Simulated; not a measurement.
Run report: EuCo2Ge2, geometry relaxation (part 1 of 2)

System: EuCo2Ge2 (5 atoms in the cell).
Method: DFT, PBE, plane waves, PAW, Ueff = 6 eV on Eu f, spin-polarised.

The structure derives from a Materials Project entry. Figures and captions count atoms from 1; the log counts them from 0 in places.

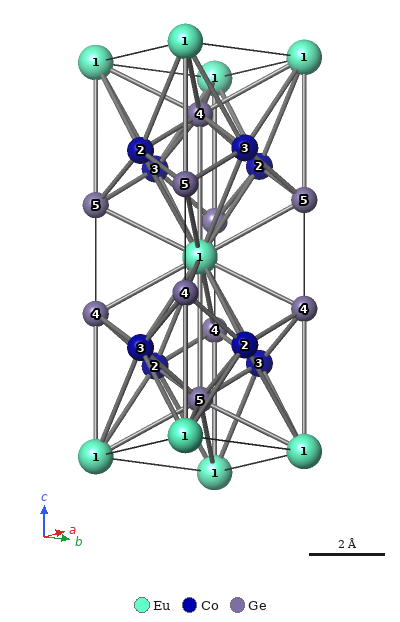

Fig. 1: The starting structure (ball-and-stick view of the cell 2 times as large as that of the calculation, set on its symmetry axes, seen at an oblique angle; atoms are numbered from 1 in the order of the input).

### Input
```yaml
crystal:
  lattice:
    - [-2.0042280411, 2.0042280411, 5.3903919934]
    - [2.0042280411, -2.0042280411, 5.3903919934]
    - [2.0042280411, 2.0042280411, -5.3903919934]
  atoms:
    - { symbol: Eu, position: [0.0, 0.0, 0.0], spin: 7.59 }
    - { symbol: Co, position: [0.75, 0.25, 0.5], spin: 0.05 }
    - { symbol: Co, position: [0.25, 0.75, 0.5], spin: 0.05 }
    - { symbol: Ge, position: [0.3620559743, 0.3620559743, 0.0] }
    - { symbol: Ge, position: [0.6379440257, 0.6379440257, 0.0] }
basis:
  ecutwfc: 300
  ecutrho_ratio: 4
kpoints:
  mp_grid: { grid: [6, 6, 6] }
hamiltonian:
  xc: pbe
  hubbard:
    sites:
      - { species: Eu, l: f, u_eff: 6.0, starting_ns: start.occupation_matrices }
    ns_hold: { iters: 6 }
scf:
  occupations: { method: gaussian, width: 0.05 }
  lower_state_search: "off"
output:
  forces: true
  stress: true
  eigenvalues: true
  populations: true
magnetization:
  spin_polarized: true
relax:
  f_tol: 0.01
  max_steps: 40
  cell: { stress_tol: 0.1, fix: [volume] }
```

Run on 2 threads of Intel Xeon @ 2.70GHz, 189 GiB of memory available, shared host.

Command:
```bash
dft run input.yaml --threads 2 --pin off --max-ram 5120MiB --backend cpu --events-out ev --progress --plain --runs-dir out
```

### Log
```
Warning: basis.ecutwfc = 300 eV is below the records' recommended 420 eV, and the density's cutoff is lower with it unless basis.ecutrho_ratio is high enough to keep the records' density cutoff: compare with a run at a higher cutoff
Warning: basis.ecutrho_ratio = 4 (ecutrho = 1200 eV) is below the records' recommended 1680 eV
basis.fft_grid_basis auto: the FFT boxes are laid along the combinations [[1, 0, 1], [0, 1, 1], [0, 0, 1]] of the cell's own vectors, 4.008, 4.008 and 6.090 Å long. The dense box has 24×24×36 points. Along the cell's own vectors, as sized, it would have 36×36×36, 2.25 times as many. Of the 16 symmetry operations that the crystal satisfies within crystal.symmetry.tolerance (time reversal apart; of a slab, those that keep its plane) the dense box along the cell's own vectors carries 16, and the one as laid loses 12 of those. basis.fft_grid_basis: typed keeps the cell's own vectors: state it where this run's energies or levels are differenced outside the engine with another run's, or held beside a run that keeps those vectors.
Eu: projections on atomic orbitals take those of the free atom [Kr 4d10] 4f7 5s2 5p6 5d0 6s2, of charge +0.00 (hamiltonian.pseudopotentials.projection_atoms); the dataset's partial waves leave at most 1.0e-3 of an orbital's norm unspanned inside its sphere
Co: projections on atomic orbitals take those of the free atom [Ne] 3s2 3p6 3d7 4s2, of charge +0.00 (hamiltonian.pseudopotentials.projection_atoms); the dataset's partial waves leave at most 1.4e-6 of an orbital's norm unspanned inside its sphere
Ge: projections on atomic orbitals take those of the free atom [Ar] 3d10 4s2 4p2, of charge +0.00 (hamiltonian.pseudopotentials.projection_atoms); the dataset's partial waves leave at most 1.2e-6 of an orbital's norm unspanned inside its sphere
hamiltonian.hubbard.sites[].starting_ns: atoms 0 take their starting occupation matrices from start.occupation_matrices, whose run converged (SHA-256 )
Engine: dft, x86_64-unknown-linux-gnu
Pseudopotentials: kind: paw
Pseudopotential: Eu, paw, valence charge 17, recommended cutoff 420 eV (normal), Eu.paw
Pseudopotential: Co, paw, valence charge 17, recommended cutoff 420 eV (normal), Co.paw
Pseudopotential: Ge, paw, valence charge 14, recommended cutoff 420 eV (normal), Ge.paw
Functional definition: PBE
  parameter kappa = 0.804
  parameter beta = 0.06672455060314922
  exchange = pbe_x(kappa = kappa, mu = beta*pi^2/3)
  correlation = pbe_c(beta = beta)
Crystal: 5 atoms, lattice volume = 86.611 Å³
Basis set: ecut = 300 eV, 1031 PW (Γ), FFT grids on a1+a3, a2+a3, a3, exchange–correlation on 48×48×72 points (8 copies of the dense FFT grid, shifted against one another)
Bands: 53, of which v1, the nominal top of the filled ones, is band 40 counted from 1 (39 counted from 0)
Symmetry: 16 space group operations
Space group: I4/mmm (ITA 139), of the structure as read, at distance tolerance 4.4e-5 Å
Magnetic group: BNS 139.531 (UNI 1191), of the structure as read, at distance tolerance 4.4e-5 Å
k-points: 30 of 216
Non-local potential: Eu, projectors of the file, l = 0: 3, l = 1: 2, l = 2: 2, l = 3: 3
Non-local potential: Co, projectors of the file, l = 0: 3, l = 1: 2, l = 2: 3, l = 3: 1
Non-local potential: Ge, projectors of the file, l = 0: 2, l = 1: 2, l = 2: 3, l = 3: 1
PAW form: soft (Blöchl's): semilocal exchange-correlation on the pseudo side does not see the compensation charge
PAW one-centre angular grid: Eu, 590 points (default); XC on 64 Gauss nodes
PAW one-centre angular grid: Co, 590 points (default); XC on 64 Gauss nodes
PAW one-centre angular grid: Ge, 590 points (default); XC on 64 Gauss nodes
Initial density: superposition of atomic densities (chi_scale 0.1, normalization cell)
Starting moments: Σ|m| = 7.69 μB on 3 of 5 sites
Initial wavefunctions: pseudopotential atomic-orbital guess
Functional: x = pbe(κ = 0.804, μ = 0.2195149727645171), c = pbe(β = 0.06672455060314922)
SCF iter   1: F=—  HF=-27608.820094 eV  |F-HF|=—  |Δ(HF+E_count)|=         —  Δρ=2.14e-1 (↑2.14e-1 ↓1.70e-1)  dr2=2.02e1  dr2_m=2.58e1  M=7.367 μB ∫|m|=7.416 μB  β_m=0.30  ethr=3.10e-3  ⟨swp⟩=6.0  Hψ=10058  notcnv=0  defer=11
preconditioner: auto → Kerker (q_TF=auto, 2.687 Å⁻¹)  [metal: Δε(μ)=0.003 eV  Ē_g=15.661 eV  σ=0.050 eV  W_gap=0.04  n_scr=32 (ndim 8)  ℏωp=31.2 eV  f_vac=0.000  D(μ)=2.77/eV (n_scr^D=24)]
spin=Collinear: Kerker preconditioning applied to the charge; magnetization (m = ρ↑ − ρ↓) channel mixes plain (no charge-response kernel on spin).
SCF iter   2: F=—  HF=-27608.994225 eV  |F-HF|=—  |Δ(HF+E_count)|=   1.74e-1  Δρ=1.46e-1 (↑1.46e-1 ↓1.15e-1)  dr2=2.79e0  dr2_m=1.25e1  M=7.195 μB ∫|m|=7.430 μB  β_m=0.30  ethr=3.10e-3  ⟨swp⟩=2.6  Hψ=5597  notcnv=0  defer=355
SCF iter   3: F=—  HF=-27609.184303 eV  |F-HF|=—  |Δ(HF+E_count)|=   1.90e-1  Δρ=9.88e-2 (↑9.88e-2 ↓7.97e-2)  dr2=2.84e0  dr2_m=6.04e0  M=7.202 μB ∫|m|=7.296 μB  β_m=0.30  ethr=3.10e-3  ⟨swp⟩=2.0  Hψ=4803  notcnv=0  defer=361
SCF iter   4: F=—  HF=-27609.038856 eV  |F-HF|=—  |Δ(HF+E_count)|=   1.45e-1  Δρ=6.07e-2 (↑5.02e-2 ↓6.07e-2)  dr2=3.14e-1  dr2_m=2.42e0  M=7.096 μB ∫|m|=7.259 μB  β_m=0.30  ethr=3.10e-3  ⟨swp⟩=2.8  Hψ=4863  notcnv=0  defer=362
SCF iter   5: F=—  HF=-27609.390195 eV  |F-HF|=—  |Δ(HF+E_count)|=   3.51e-1  Δρ=6.38e-2 (↑6.38e-2 ↓4.12e-2)  dr2=5.62e-1  dr2_m=2.11e0  M=7.141 μB ∫|m|=7.343 μB  β_m=0.30  ethr=3.97e-4  ⟨swp⟩=3.4  Hψ=6968  notcnv=0  defer=357
SCF iter   6: F=—  HF=-27609.215928 eV  |F-HF|=—  |Δ(HF+E_count)|=   1.74e-1  Δρ=3.11e-2 (↑3.01e-2 ↓3.11e-2)  dr2=6.84e-2  dr2_m=7.28e-1  M=7.096 μB ∫|m|=7.279 μB  β_m=1.00  ethr=3.97e-4  ⟨swp⟩=3.4  Hψ=6123  notcnv=0  defer=359
SCF iter   7: F=—  HF=-27609.069213 eV  |F-HF|=—  |Δ(HF+E_count)|=   1.47e-1  Δρ=5.89e-3 (↑5.89e-3 ↓3.46e-3)  dr2=6.53e-2  dr2_m=1.86e-3  M=7.075 μB ∫|m|=7.206 μB  β_m=0.30  ethr=8.65e-5  ⟨swp⟩=2.7  Hψ=6187  notcnv=0  defer=352
Mixer restart at iter 7: flushing history
SCF iter   8: F=—  HF=-27609.163565 eV  |F-HF|=—  |Δ(HF+E_count)|=         —  Δρ=3.06e-3 (↑3.06e-3 ↓1.94e-3)  dr2=8.43e-3  dr2_m=1.81e-3  M=7.081 μB ∫|m|=7.224 μB  β_m=0.30  ethr=8.27e-5  ⟨swp⟩=2.5  Hψ=4747  notcnv=0  defer=343
SCF iter   9: F=—  HF=-27609.215274 eV  |F-HF|=—  |Δ(HF+E_count)|=   5.17e-2  Δρ=1.56e-3 (↑1.56e-3 ↓8.20e-4)  dr2=1.91e-3  dr2_m=6.07e-4  M=7.080 μB ∫|m|=7.222 μB  β_m=0.30  ethr=1.07e-5  ⟨swp⟩=2.0  Hψ=4703  notcnv=0  defer=343
SCF iter  10: F=—  HF=-27609.241143 eV  |F-HF|=—  |Δ(HF+E_count)|=   2.59e-2  Δρ=1.32e-3 (↑1.32e-3 ↓7.39e-4)  dr2=3.14e-3  dr2_m=1.59e-4  M=7.079 μB ∫|m|=7.219 μB  β_m=0.30  ethr=2.42e-6  ⟨swp⟩=2.0  Hψ=4808  notcnv=0  defer=343
Mixer restart at iter 10: flushing history
spin-set hold released at iteration 10 (site moments contracting): the magnetisation degrees of freedom join the quasi-Newton model from the next iteration; the mixer history was flushed
SCF iter  11: F=—  HF=-27609.253881 eV  |F-HF|=—  |Δ(HF+E_count)|=   1.27e-2  Δρ=5.55e-4 (↑5.55e-4 ↓2.94e-4)  dr2=5.90e-4  dr2_m=7.42e-5  M=7.079 μB ∫|m|=7.219 μB  β_m=0.63  ethr=2.42e-6  ⟨swp⟩=2.0  Hψ=4288  notcnv=0  defer=343
SCF iter  12: F=—  HF=-27609.269247 eV  |F-HF|=—  |Δ(HF+E_count)|=   1.54e-2  Δρ=3.73e-3 (↑3.73e-3 ↓3.40e-3)  dr2=3.34e-2  dr2_m=1.35e-4  M=7.079 μB ∫|m|=7.210 μB  β_m=0.43  ethr=7.46e-7  ⟨swp⟩=2.6  Hψ=6053  notcnv=0  defer=343
SCF iter  13: F=—  HF=-27609.266677 eV  |F-HF|=—  |Δ(HF+E_count)|=   2.57e-3  Δρ=2.55e-4 (↑2.00e-4 ↓2.55e-4)  dr2=1.31e-4  dr2_m=3.15e-5  M=7.079 μB ∫|m|=7.215 μB  β_m=0.66  ethr=7.46e-7  ⟨swp⟩=2.4  Hψ=5842  notcnv=0  defer=333
SCF iter  14: F=—  HF=-27609.266664 eV  |F-HF|=—  |Δ(HF+E_count)|=   1.22e-5  Δρ=1.18e-4 (↑1.13e-4 ↓1.18e-4)  dr2=8.21e-5  dr2_m=2.34e-6  M=7.079 μB ∫|m|=7.215 μB  β_m=0.80  ethr=1.66e-7  ⟨swp⟩=2.5  Hψ=4443  notcnv=0  defer=325
SCF iter  15: F=—  HF=-27609.266664 eV  |F-HF|=—  |Δ(HF+E_count)|=   9.60e-9  Δρ=1.01e-4 (↑1.01e-4 ↓5.93e-5)  dr2=1.93e-5  dr2_m=1.53e-6  M=7.079 μB ∫|m|=7.214 μB  β_m=0.68  ethr=1.04e-7  ⟨swp⟩=1.8  Hψ=4079  notcnv=0  defer=325
SCF iter  16: F=—  HF=-27609.266660 eV  |F-HF|=—  |Δ(HF+E_count)|=   4.63e-6  Δρ=3.41e-5 (↑3.41e-5 ↓2.99e-5)  dr2=2.98e-6  dr2_m=5.49e-7  M=7.079 μB ∫|m|=7.215 μB  β_m=0.84  ethr=2.44e-8  ⟨swp⟩=2.0  Hψ=4242  notcnv=0  defer=325
SCF iter  17: F=—  HF=-27609.266660 eV  |F-HF|=—  |Δ(HF+E_count)|=   1.50e-7  Δρ=4.73e-5 (↑4.41e-5 ↓4.73e-5)  dr2=5.90e-6  dr2_m=1.05e-8  M=7.079 μB ∫|m|=7.215 μB  β_m=0.80  ethr=3.78e-9  ⟨swp⟩=2.0  Hψ=4473  notcnv=0  defer=325
SCF iter  18: F=-27609.266659 eV  HF=-27609.266659 eV  |F-HF|=1.66e-9  |Δ(HF+E_count)|=   4.50e-7  Δρ=3.37e-6 (↑3.37e-6 ↓1.67e-6)  dr2=6.86e-9  dr2_m=3.55e-9  M=7.079 μB ∫|m|=7.215 μB  ethr=1.27e-10  ⟨swp⟩=11.7  Hψ=16373  notcnv=0
SCF 1 converged in 18 iterations: F = -27609.266659 eV  dr2 = 6.86e-9
  greatest PAW one-centre occupation: 1.002 electrons in one spin orbital (limit 2), on the Co atom at site 2 (counted from 0), in its partial waves of l = 1
relax step   1: F+E_penalty+E_count = -27609.26665944 eV  Δ(F+E_penalty+E_count) = +0.000e0 eV  max|allowed force component| = 2.089e-2 eV/Å  Δτ_max = 0.0000 Å  P = +0.037 GPa  Ω = 86.611 Å³  fix = [volume]  reactions: volume +0.037 GPa  (18 SCF iters, dr2 threshold 1.00e-7 eV, accepted)
Initial density: handed on by an earlier stage of this run
Starting moments: Σ|m| = 7.69 μB on 3 of 5 sites; this step starts from the density that it was given
Initial wavefunctions: those handed on with the density
iter 1 solved again at ethr=2.57e-8 eV; its pass at ethr=3.10e-3 eV (dr2=2.03e-5 eV) is discarded
SCF iter   1: F=—  HF=-27609.266693 eV  |F-HF|=—  |Δ(HF+E_count)|=         —  Δρ=9.37e-5 (↑9.37e-5 ↓8.63e-5)  dr2=2.05e-5  dr2_m=5.70e-7  M=7.079 μB ∫|m|=7.215 μB  β_m=0.30  ethr=2.57e-8  ⟨swp⟩=2.4  Hψ=12522  notcnv=0
preconditioner: auto → Kerker (q_TF=auto, 2.687 Å⁻¹)  [metal: Δε(μ)=0.006 eV  Ē_g=16.326 eV  σ=0.050 eV  W_gap=0.06  n_scr=32 (ndim 8)  ℏωp=31.2 eV  f_vac=0.000  D(μ)=1.68/eV (n_scr^D=10)]
spin=Collinear: Kerker preconditioning applied to the charge; magnetization (m = ρ↑ − ρ↓) channel mixes plain (no charge-response kernel on spin).
SCF iter   2: F=—  HF=-27609.266692 eV  |F-HF|=—  |Δ(HF+E_count)|=   1.25e-6  Δρ=5.59e-5 (↑5.59e-5 ↓5.33e-5)  dr2=3.78e-6  dr2_m=3.04e-7  M=7.079 μB ∫|m|=7.215 μB  β_m=0.30  ethr=2.57e-8  ⟨swp⟩=1.3  Hψ=3209  notcnv=0
SCF iter   3: F=—  HF=-27609.266692 eV  |F-HF|=—  |Δ(HF+E_count)|=   3.63e-7  Δρ=3.53e-5 (↑3.53e-5 ↓3.32e-5)  dr2=3.67e-6  dr2_m=1.61e-7  M=7.079 μB ∫|m|=7.215 μB  β_m=0.35  ethr=4.78e-9  ⟨swp⟩=2.0  Hψ=4644  notcnv=0
SCF iter   4: F=—  HF=-27609.266691 eV  |F-HF|=—  |Δ(HF+E_count)|=   2.73e-7  Δρ=1.07e-5 (↑1.07e-5 ↓9.88e-6)  dr2=4.20e-7  dr2_m=9.70e-9  M=7.079 μB ∫|m|=7.215 μB  β_m=0.61  ethr=4.65e-9  ⟨swp⟩=1.0  Hψ=3182  notcnv=0
SCF iter   5: F=—  HF=-27609.266691 eV  |F-HF|=—  |Δ(HF+E_count)|=   6.61e-8  Δρ=4.34e-6 (↑4.34e-6 ↓3.17e-6)  dr2=5.46e-8  dr2_m=2.06e-9  M=7.079 μB ∫|m|=7.215 μB  β_m=0.62  ethr=5.31e-10  ⟨swp⟩=2.0  Hψ=4510  notcnv=0
SCF iter   6: F=—  HF=-27609.266691 eV  |F-HF|=—  |Δ(HF+E_count)|=   1.04e-8  Δρ=2.34e-6 (↑2.34e-6 ↓1.69e-6)  dr2=1.26e-8  dr2_m=8.34e-10  M=7.079 μB ∫|m|=7.215 μB  β_m=0.67  ethr=6.91e-11  ⟨swp⟩=2.0  Hψ=4026  notcnv=0
SCF iter   7: F=-27609.266691 eV  HF=-27609.266691 eV  |F-HF|=2.49e-9  |Δ(HF+E_count)|=   3.22e-9  Δρ=1.09e-6 (↑9.04e-7 ↓1.09e-6)  dr2=3.75e-9  dr2_m=2.25e-11  M=7.079 μB ∫|m|=7.215 μB  ethr=1.59e-11  ⟨swp⟩=2.6  Hψ=10251  notcnv=0
SCF 2 converged in 7 iterations: F = -27609.266691 eV  dr2 = 3.75e-9
relax step   2: F+E_penalty+E_count = -27609.26669123 eV  Δ(F+E_penalty+E_count) = -3.180e-5 eV  max|allowed force component| = 6.636e-3 eV/Å  Δτ_max = 0.0012 Å  P = +0.007 GPa  Ω = 86.611 Å³  energy of the carried Pulay correction = +1.371e-14 eV  fix = [volume]  reactions: volume +0.007 GPa  (7 SCF iters, dr2 threshold 2.73e-8 eV, accepted)
Initial wavefunctions: pseudopotential atomic-orbital guess (no wavefunctions were taken with the density)
iter 1 solved again at ethr=9.63e-8 eV; its pass at ethr=3.10e-3 eV (dr2=7.61e-5 eV) is discarded
```

Time and hardware: the run behind this (5 atoms in its input) took 26 s on 2 threads of Intel Xeon at 2.7 GHz. The machine was shared, and the program was a development build.
